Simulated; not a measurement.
**Elastic-constant calculation of AlNi (part 1 of 2)**

System: AlNi (2 atoms in the cell).
Method: DFT PBEsol, scalar-relativistic, plane waves, PAW, no spin polarisation.

The structure derives from a Materials Project entry. It belongs to a series of runs on one base structure; here: response run with elk5. Figures and captions count atoms from 1; the log counts them from 0 in places.

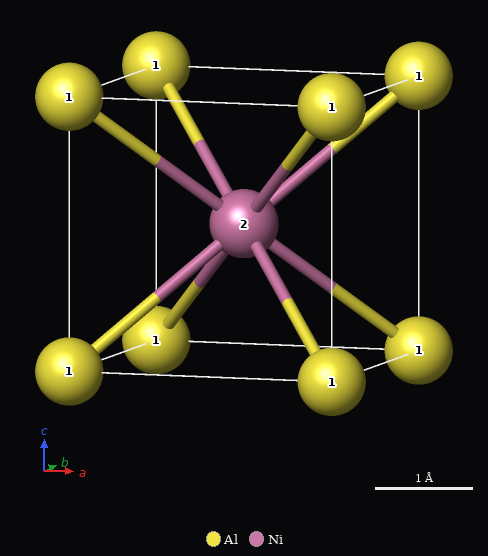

*The structure (ball-and-stick view of the cell of the calculation, seen slightly off an axis; atoms are numbered from 1 in the order of the input).*

Input file:
```yaml
crystal:
  lattice:
    - [2.0240845325, -2.0240834519, 0.0]
    - [2.0240845325, 2.0240834519, 0.0]
    - [0.0, 0.0, 2.8647504709]
  atoms:
    - { symbol: Al, position: [0.0, 0.0, 0.0] }
    - { symbol: Ni, position: [0.5, 0.5, 0.5] }
basis:
  ecutwfc: 420
kpoints:
  mp_grid: { grid: [5, 5, 4] }
hamiltonian:
  xc: pbesol
scf:
  occupations: { method: fermi_dirac, width: 0.15 }
output:
  forces: true
  stress: true
  eigenvalues: true
elastic:
  mode: relaxed_ion
  stencil: two_point
```

Run on 1 thread of Arm Neoverse V2, 24 GiB of memory available, shared host.

Command:
```bash
dft run input.yaml --threads 1 --pin off --max-ram 3072MiB --backend cpu --events-out ev --progress --plain --runs-dir out
```

What the program printed:
```
Warning: crystal.lattice, of which some number shows no typed digit to judge by, misses the space group found at crystal.symmetry.tolerance 1.0e-5 by more than rounding, which is why this is a warning: the operation that it misses by the most changes a squared length by the fraction 1.07e-6, and from 1e-6 on that is taken for a strain and not for rounding. The run uses the lattice that is a stretch of the typed one, with no rotation, onto the one that keeps every operation to a double's rounding (on a very oblique basis the stretch itself rounds by more); the deck's lattice vector that moved farthest moved by 7.64e-7 Å. To run the lattice as typed, set crystal.symmetry.tolerance under 1.06e-6, the least fraction by which an operation that the lattice misses changes a squared length (the same key also sets how far an atom may lie from its image, so lowering it can lose operations that the atoms keep only within it), or set crystal.symmetry.detect: false (a key that needs symmetry detection or time reversal refuses this as the deck is read). crystal.lattice made exact, in Å and degrees: [[2.024083992200072, -2.024083992200072, 0.0], [2.024083992200072, 2.024083992200072, 0.0], [0.0, 0.0, 2.8647504709]]. Pasted over the deck's crystal.lattice, beside positions in fractional coordinates, it runs the same cell (given as lengths and angles, that cell in the form's own orientation, a rigid turn of the misfit's size from the one run here, for which a checkpoint.post_process_only pass over this run's state can be refused: where this run relaxes nothing, give such a pass this deck's own crystal.lattice, as typed; behind a relaxation, as crystal.lattice, the state's own cell, identity.cell in its checkpoint.json), and a matrix so pasted ends this notice, except on a very skew basis of the lattice, where the rounding of the pasted numbers themselves can read as a misfit: the cell is then moved again, and that move is told again. The lattice as run is in this notice's lattice.as_run_ang field (Run.prep()["deck_notices"] in Python, the deck_notice line of an events file, deck_notices of dft run --dry-run=json, or deck_notices in record.json in the deck's checkpoint.write directory).
band count auto-derived: 16 (N_el = 21.0; filled up to band 11; 15 by the electrons, moments and atoms)
Engine: dft, aarch64-unknown-linux-gnu
Pseudopotentials: kind: paw
Pseudopotential: Al, paw, valence charge 3, recommended cutoff 420 eV (normal), Al.paw
Pseudopotential: Ni, paw, valence charge 18, recommended cutoff 420 eV (normal), Ni.paw
Functional definition: PBEsol
  exchange = pbesol_x
  correlation = pbesol_c
Crystal: 2 atoms, lattice volume = 23.473 Å³
Basis set: ecut = 420 eV, 461 PW (Γ), exchange–correlation on 40×40×40 points (8 copies of the dense FFT grid, shifted against one another)
Bands: 16, of which v1, the nominal top of the filled ones, is band 11 counted from 1 (10 counted from 0)
Symmetry: 16 space group operations
Space group: P4/mmm (ITA 123), of the structure as read, at distance tolerance 2.9e-5 Å
k-points: 18 of 100
Non-local potential: Al, projectors of the file, l = 0: 2, l = 1: 2, l = 2: 1
Non-local potential: Ni, projectors of the file, l = 0: 3, l = 1: 2, l = 2: 3, l = 3: 1
PAW form: soft (Blöchl's): semilocal exchange-correlation on the pseudo side does not see the compensation charge
PAW frozen core: Al, regenerated for the run's functional, and the local potential with it (the file was generated under x = pbe(κ = 0.804, μ = 0.2195149727645171), c = pbe(β = 0.06672455060314922))
PAW frozen core: Ni, regenerated for the run's functional, and the local potential with it (the file was generated under x = pbe(κ = 0.804, μ = 0.2195149727645171), c = pbe(β = 0.06672455060314922))
PAW one-centre angular grid: Al, 110 points (default); XC on 64 Gauss nodes
PAW one-centre angular grid: Ni, 590 points (default); XC on 64 Gauss nodes
Initial density: superposition of atomic densities (neutral atoms: chi_scale 0, normalization atom), corrected by the library's trained network
Initial wavefunctions: pseudopotential atomic-orbital guess
Functional: x = pbesol(κ = 0.804, μ = 0.12345679012345678), c = pbesol(β = 0.046)
SCF iter   1: F=—  HF=-6330.916823 eV  |F-HF|=—  |Δ(HF+E_count)|=         —  Δρ=1.58e-2  dr2=3.32e-2  ethr=1.77e-3  ⟨swp⟩=4.7  Hψ=1280  notcnv=0
preconditioner: auto → none  [metal: Δε(μ)=0.341 eV  Ē_g=10.950 eV  σ=0.150 eV  W_gap=0.45  n_scr=6 (ndim 8)  ℏωp=27.6 eV  f_vac=0.000  D(μ)=0.87/eV (n_scr^D=6)  sad-step TF]
SCF iter   2: F=—  HF=-6330.912566 eV  |F-HF|=—  |Δ(HF+E_count)|=   4.26e-3  Δρ=5.10e-3  dr2=3.85e-3  ethr=1.58e-4  ⟨swp⟩=1.3  Hψ=441  notcnv=0
SCF iter   3: F=—  HF=-6330.912155 eV  |F-HF|=—  |Δ(HF+E_count)|=   4.10e-4  Δρ=7.75e-4  dr2=9.45e-5  ethr=1.83e-5  ⟨swp⟩=1.0  Hψ=280  notcnv=0  defer=1
SCF iter   4: F=—  HF=-6330.912139 eV  |F-HF|=—  |Δ(HF+E_count)|=   1.64e-5  Δρ=4.91e-5  dr2=2.06e-7  ethr=4.50e-7  ⟨swp⟩=1.2  Hψ=284  notcnv=0  defer=1
SCF iter   5: F=—  HF=-6330.912141 eV  |F-HF|=—  |Δ(HF+E_count)|=   1.67e-6  Δρ=9.71e-6  dr2=1.19e-8  ethr=9.83e-10  ⟨swp⟩=2.0  Hψ=453  notcnv=0  defer=1
SCF iter   6: F=—  HF=-6330.912141 eV  |F-HF|=—  |Δ(HF+E_count)|=   1.17e-9  Δρ=4.94e-7  dr2=3.85e-11  ethr=5.68e-11  ⟨swp⟩=2.1  Hψ=364  notcnv=0  defer=1
SCF iter   7: F=—  HF=-6330.912141 eV  |F-HF|=—  |Δ(HF+E_count)|=  7.28e-12  Δρ=1.60e-7  dr2=3.93e-12  ethr=1.83e-13 (applied; sched 1.00e-12)  ⟨swp⟩=2.0  Hψ=451  notcnv=0  defer=4
SCF iter   8: F=-6330.912141 eV  HF=-6330.912141 eV  |F-HF|=1.82e-12  |Δ(HF+E_count)|=  1.82e-12  Δρ=7.02e-9  dr2=4.99e-15  ethr=1.00e-12  ⟨swp⟩=4.6  Hψ=1177  notcnv=0
SCF 1 converged in 8 iterations: F = -6330.912141 eV  dr2 = 4.99e-15
  greatest PAW one-centre occupation: 1.001 electrons in one spin orbital (limit 2), on the Ni atom at site 1 (counted from 0), in its partial waves of l = 1
Crystal: 2 atoms, lattice volume = 23.426 Å³
Symmetry: 8 space group operations
k-points: 27 of 100
Initial density: handed on by an earlier stage of this run
Initial wavefunctions: those handed on with the density
iter 1 solved again at ethr=6.60e-8 eV; its pass at ethr=3.10e-3 eV (dr2=1.39e-5 eV) is discarded
SCF iter   1: F=—  HF=-6330.911677 eV  |F-HF|=—  |Δ(HF+E_count)|=         —  Δρ=3.22e-4  dr2=1.53e-5  ethr=6.60e-8  ⟨swp⟩=2.0  Hψ=2438  notcnv=0  defer=1
preconditioner: auto → none  [metal: Δε(μ)=0.374 eV  Ē_g=11.015 eV  σ=0.150 eV  W_gap=0.47  n_scr=6 (ndim 8)  ℏωp=27.7 eV  f_vac=0.000  D(μ)=0.83/eV (n_scr^D=6)]
SCF iter   2: F=—  HF=-6330.911673 eV  |F-HF|=—  |Δ(HF+E_count)|=   4.38e-6  Δρ=7.26e-5  dr2=7.62e-7  ethr=6.60e-8  ⟨swp⟩=1.3  Hψ=445  notcnv=0  defer=1
SCF iter   3: F=—  HF=-6330.911685 eV  |F-HF|=—  |Δ(HF+E_count)|=   1.25e-5  Δρ=2.66e-5  dr2=9.22e-8  ethr=3.63e-9  ⟨swp⟩=2.3  Hψ=652  notcnv=0  defer=1
SCF iter   4: F=—  HF=-6330.911685 eV  |F-HF|=—  |Δ(HF+E_count)|=   2.72e-8  Δρ=2.81e-6  dr2=8.15e-10  ethr=4.39e-10  ⟨swp⟩=2.3  Hψ=602  notcnv=0  defer=1
SCF iter   5: F=—  HF=-6330.911685 eV  |F-HF|=—  |Δ(HF+E_count)|=  1.68e-10  Δρ=3.79e-7  dr2=2.02e-11  ethr=3.88e-12  ⟨swp⟩=1.6  Hψ=511  notcnv=0  defer=1
SCF iter   6: F=—  HF=-6330.911685 eV  |F-HF|=—  |Δ(HF+E_count)|=  2.73e-12  Δρ=4.25e-8  dr2=2.29e-13  ethr=9.62e-14 (applied; sched 1.00e-12)  ⟨swp⟩=1.6  Hψ=515  notcnv=0  defer=5
SCF iter   7: F=-6330.911685 eV  HF=-6330.911685 eV  |F-HF|=9.09e-13  |Δ(HF+E_count)|=  9.09e-13  Δρ=4.43e-9  dr2=1.76e-15  ethr=1.00e-12  ⟨swp⟩=4.0  Hψ=1322  notcnv=0
SCF 2 converged in 7 iterations: F = -6330.911685 eV  dr2 = 1.76e-15
Crystal: 2 atoms, lattice volume = 23.520 Å³
iter 1 solved again at ethr=5.88e-11 eV; its pass at ethr=3.10e-3 eV (dr2=1.23e-8 eV) is discarded
SCF iter   1: F=—  HF=-6330.912417 eV  |F-HF|=—  |Δ(HF+E_count)|=         —  Δρ=9.17e-6  dr2=1.43e-8  ethr=5.88e-11  ⟨swp⟩=2.0  Hψ=2369  notcnv=0
preconditioner: auto → none  [metal: Δε(μ)=0.381 eV  Ē_g=10.980 eV  σ=0.150 eV  W_gap=0.47  n_scr=6 (ndim 8)  ℏωp=27.6 eV  f_vac=0.000  D(μ)=0.83/eV (n_scr^D=6)]
SCF iter   2: F=—  HF=-6330.912412 eV  |F-HF|=—  |Δ(HF+E_count)|=   5.06e-6  Δρ=3.24e-6  dr2=1.24e-9  ethr=5.88e-11  ⟨swp⟩=2.0  Hψ=599  notcnv=0
SCF iter   3: F=—  HF=-6330.912412 eV  |F-HF|=—  |Δ(HF+E_count)|=  5.64e-11  Δρ=1.70e-6  dr2=3.03e-10  ethr=5.90e-12  ⟨swp⟩=1.0  Hψ=422  notcnv=0
SCF iter   4: F=—  HF=-6330.912412 eV  |F-HF|=—  |Δ(HF+E_count)|=  6.64e-11  Δρ=1.62e-7  dr2=7.74e-12  ethr=1.44e-12  ⟨swp⟩=1.7  Hψ=491  notcnv=0
SCF iter   5: F=—  HF=-6330.912412 eV  |F-HF|=—  |Δ(HF+E_count)|=  1.82e-12  Δρ=1.08e-7  dr2=2.84e-12  ethr=3.68e-14 (applied; sched 1.00e-12)  ⟨swp⟩=2.6  Hψ=709  notcnv=0  defer=9
SCF iter   6: F=—  HF=-6330.912412 eV  |F-HF|=—  |Δ(HF+E_count)|=    0.00e0  Δρ=2.82e-8  dr2=1.88e-13  ethr=1.35e-14 (applied; sched 1.00e-12)  ⟨swp⟩=1.0  Hψ=422  notcnv=0  defer=9
SCF iter   7: F=-6330.912412 eV  HF=-6330.912412 eV  |F-HF|=9.09e-13  |Δ(HF+E_count)|=    0.00e0  Δρ=3.20e-9  dr2=1.80e-15  ethr=1.00e-12  ⟨swp⟩=3.0  Hψ=1111  notcnv=0
SCF 3 converged in 7 iterations: F = -6330.912412 eV  dr2 = 1.80e-15
iter 1 solved again at ethr=4.03e-8 eV; its pass at ethr=3.10e-3 eV (dr2=8.46e-6 eV) is discarded
SCF iter   1: F=—  HF=-6330.912603 eV  |F-HF|=—  |Δ(HF+E_count)|=         —  Δρ=2.83e-4  dr2=9.74e-6  ethr=4.03e-8  ⟨swp⟩=2.1  Hψ=1638  notcnv=0  defer=1
preconditioner: auto → none  [metal: Δε(μ)=0.388 eV  Ē_g=11.015 eV  σ=0.150 eV  W_gap=0.48  n_scr=6 (ndim 8)  ℏωp=27.7 eV  f_vac=0.000  D(μ)=0.82/eV (n_scr^D=6)]
SCF iter   2: F=—  HF=-6330.912601 eV  |F-HF|=—  |Δ(HF+E_count)|=   2.10e-6  Δρ=7.18e-5  dr2=4.66e-7  ethr=4.03e-8  ⟨swp⟩=1.7  Hψ=327  notcnv=0  defer=1
SCF iter   3: F=—  HF=-6330.912610 eV  |F-HF|=—  |Δ(HF+E_count)|=   8.64e-6  Δρ=2.18e-5  dr2=5.03e-8  ethr=2.22e-9  ⟨swp⟩=2.3  Hψ=458  notcnv=0  defer=1
SCF iter   4: F=—  HF=-6330.912610 eV  |F-HF|=—  |Δ(HF+E_count)|=   1.88e-8  Δρ=3.53e-6  dr2=1.39e-9  ethr=2.39e-10  ⟨swp⟩=2.3  Hψ=447  notcnv=0  defer=1
SCF iter   5: F=—  HF=-6330.912610 eV  |F-HF|=—  |Δ(HF+E_count)|=  1.26e-10  Δρ=5.17e-7  dr2=3.10e-11  ethr=6.61e-12  ⟨swp⟩=1.0  Hψ=280  notcnv=0  defer=1
SCF iter   6: F=-6330.912610 eV  HF=-6330.912610 eV  |F-HF|=9.09e-13  |Δ(HF+E_count)|=  2.73e-12  Δρ=2.64e-8  dr2=9.63e-14  ethr=1.00e-12  ⟨swp⟩=3.8  Hψ=1143  notcnv=0
SCF 4 converged in 6 iterations: F = -6330.912610 eV  dr2 = 9.63e-14
iter 1 solved again at ethr=1.28e-10 eV; its pass at ethr=3.10e-3 eV (dr2=2.69e-8 eV) is discarded
SCF iter   1: F=—  HF=-6330.911532 eV  |F-HF|=—  |Δ(HF+E_count)|=         —  Δρ=1.38e-5  dr2=3.05e-8  ethr=1.28e-10  ⟨swp⟩=1.9  Hψ=1566  notcnv=0
preconditioner: auto → none  [metal: Δε(μ)=0.383 eV  Ē_g=10.980 eV  σ=0.150 eV  W_gap=0.48  n_scr=6 (ndim 8)  ℏωp=27.6 eV  f_vac=0.000  D(μ)=0.83/eV (n_scr^D=6)]
SCF iter   2: F=—  HF=-6330.911527 eV  |F-HF|=—  |Δ(HF+E_count)|=   5.06e-6  Δρ=2.45e-6  dr2=4.87e-10  ethr=1.28e-10  ⟨swp⟩=2.0  Hψ=396  notcnv=0
SCF iter   3: F=—  HF=-6330.911527 eV  |F-HF|=—  |Δ(HF+E_count)|=  1.03e-10  Δρ=1.24e-6  dr2=8.93e-11  ethr=2.32e-12  ⟨swp⟩=1.2  Hψ=283  notcnv=0
SCF iter   4: F=—  HF=-6330.911527 eV  |F-HF|=—  |Δ(HF+E_count)|=  6.09e-11  Δρ=1.07e-7  dr2=1.51e-12  ethr=4.25e-13 (applied; sched 1.00e-12)  ⟨swp⟩=1.9  Hψ=373  notcnv=0
SCF iter   5: F=—  HF=-6330.911527 eV  |F-HF|=—  |Δ(HF+E_count)|=    0.00e0  Δρ=5.02e-8  dr2=5.75e-13  ethr=1.00e-12  ⟨swp⟩=4.6  Hψ=945  notcnv=0
SCF iter   6: F=-6330.911527 eV  HF=-6330.911527 eV  |F-HF|=1.82e-12  |Δ(HF+E_count)|=    0.00e0  Δρ=1.35e-8  dr2=3.99e-14  ethr=1.00e-12  ⟨swp⟩=2.7  Hψ=868  notcnv=0
SCF 5 converged in 6 iterations: F = -6330.911527 eV  dr2 = 3.99e-14
Symmetry: 4 space group operations
k-points: 33 of 100
iter 1 solved again at ethr=9.19e-9 eV; its pass at ethr=3.10e-3 eV (dr2=1.93e-6 eV) is discarded
SCF iter   1: F=—  HF=-6330.912115 eV  |F-HF|=—  |Δ(HF+E_count)|=         —  Δρ=1.34e-4  dr2=3.06e-6  ethr=9.19e-9  ⟨swp⟩=2.6  Hψ=3049  notcnv=0  defer=1
preconditioner: auto → none  [metal: Δε(μ)=0.384 eV  Ē_g=10.998 eV  σ=0.150 eV  W_gap=0.48  n_scr=6 (ndim 8)  ℏωp=27.6 eV  f_vac=0.000  D(μ)=0.83/eV (n_scr^D=6)]
SCF iter   2: F=—  HF=-6330.912110 eV  |F-HF|=—  |Δ(HF+E_count)|=   4.74e-6  Δρ=5.46e-5  dr2=4.92e-7  ethr=9.19e-9  ⟨swp⟩=1.8  Hψ=645  notcnv=0  defer=1
SCF iter   3: F=—  HF=-6330.912110 eV  |F-HF|=—  |Δ(HF+E_count)|=   1.88e-7  Δρ=3.46e-6  dr2=1.15e-9  ethr=2.34e-9  ⟨swp⟩=1.8  Hψ=632  notcnv=0  defer=1
SCF iter   4: F=—  HF=-6330.912110 eV  |F-HF|=—  |Δ(HF+E_count)|=  4.00e-10  Δρ=6.98e-7  dr2=2.89e-11  ethr=5.45e-12  ⟨swp⟩=2.3  Hψ=833  notcnv=0  defer=1
SCF iter   5: F=—  HF=-6330.912110 eV  |F-HF|=—  |Δ(HF+E_count)|=  9.09e-13  Δρ=2.59e-7  dr2=7.67e-12  ethr=1.38e-13 (applied; sched 1.00e-12)  ⟨swp⟩=2.1  Hψ=829  notcnv=0  defer=5
SCF iter   6: F=-6330.912110 eV  HF=-6330.912110 eV  |F-HF|=2.73e-12  |Δ(HF+E_count)|=  9.09e-13  Δρ=1.66e-8  dr2=2.14e-14  ethr=1.00e-12  ⟨swp⟩=3.6  Hψ=2020  notcnv=0
SCF 6 converged in 6 iterations: F = -6330.912110 eV  dr2 = 2.14e-14
iter 1 solved again at ethr=4.28e-11 eV; its pass at ethr=3.10e-3 eV (dr2=9.00e-9 eV) is discarded
```

The PBEsol elastic-constant run behind this (2 atoms in its input) took 5.4 s of wall time on one thread of Arm Neoverse V2. The machine was shared, so the time is rough. The program was a development build.
